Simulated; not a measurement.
# Spin-resolved density of states of CrBrO monolayer

CrBrO monolayer, with a = 3.298 Å and b = 3.869 Å in the plane. An r²SCAN+U calculation by the program (a plane-wave cutoff of 500 eV and 8 × 8 × 1 k-points). An effective U acts on Cr d (1.9 eV). Moments: Cr 2.5 μB, all in one direction. Other orders can lie lower. The curves are smoothed (Gaussian, σ = 0.19 eV).

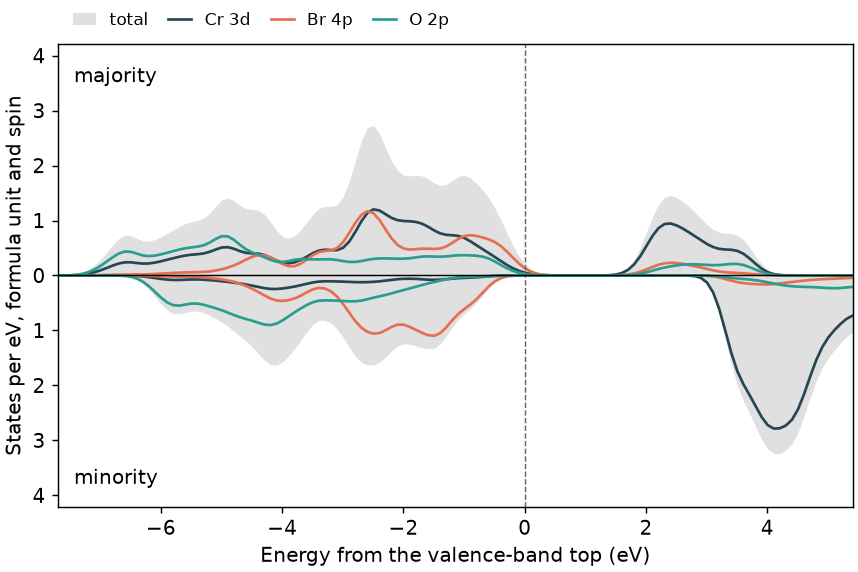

The net spin moment, the surplus of filled majority states, is 3.00 μB per formula unit. The gap is 1.9 eV wide, both spins counted.

Run time: 32 s on 4 threads of Intel Xeon Platinum 8488C (Sapphire Rapids), shared host (SCF, states at listed k-points, fields at the nuclei and DOS, r2SCAN+U, spin-polarised, CrBrO, 6 atoms, k-mesh 8×8×1, cutoff 500 eV).
